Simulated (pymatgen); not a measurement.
# SrAl₄ seen with X-rays and with neutrons

Strontium Aluminide (SrAl₄) in the tetragonal space group I4/mmm, with a = 4.442 Å and c = 11.084 Å. Both patterns were computed from this one structure by kinematic theory, for Cu Kα₁ radiation (1.5406 Å) and neutrons of 1.594 Å (nuclear scattering alone). The axis d doesn’t depend on the wavelength, so lines of the same planes stand at the same place.

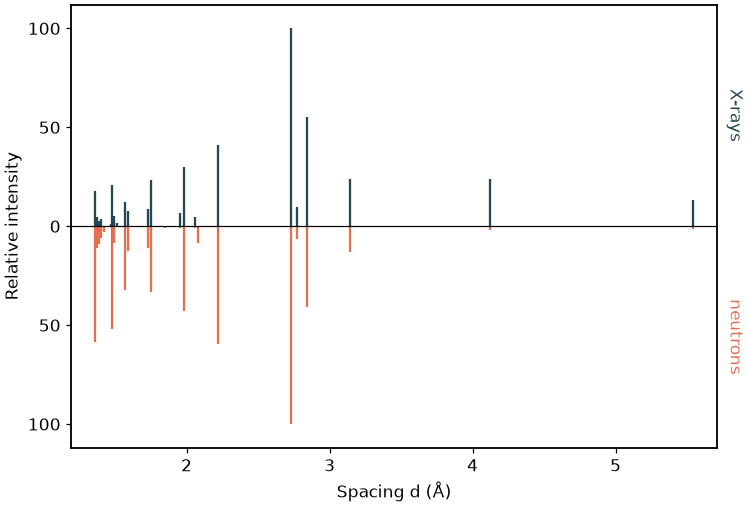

(112), at d = 2.733 Å, is the strongest line with both in the range shown. (312) goes from 18 % with X-rays to 59 % with neutrons. X-rays scatter from electrons, so Sr with 38 of them outweighs Al with 13, and the atoms' scattering falls off towards small d. Neutrons scatter from nuclei, without such a fall-off, and with scattering lengths that have nothing to do with the number of electrons: 7.0 fm for Sr and 3.4 fm for Al. The X-ray pattern was computed with B factors of 0.8 to 1.5 Å², the neutron pattern with the atoms at rest. Both patterns are scaled to their strongest line in the range shown; lines under about 0.5 % are missing.

Wall times of the underlying runs (pymatgen, SrAl4), all on 1 thread of Intel Xeon 6975P-C (Granite Rapids), shared host:

| run | wall time |
| --- | --- |
| X-ray powder pattern | 2.6 s |
| neutron powder pattern | 2.3 s |
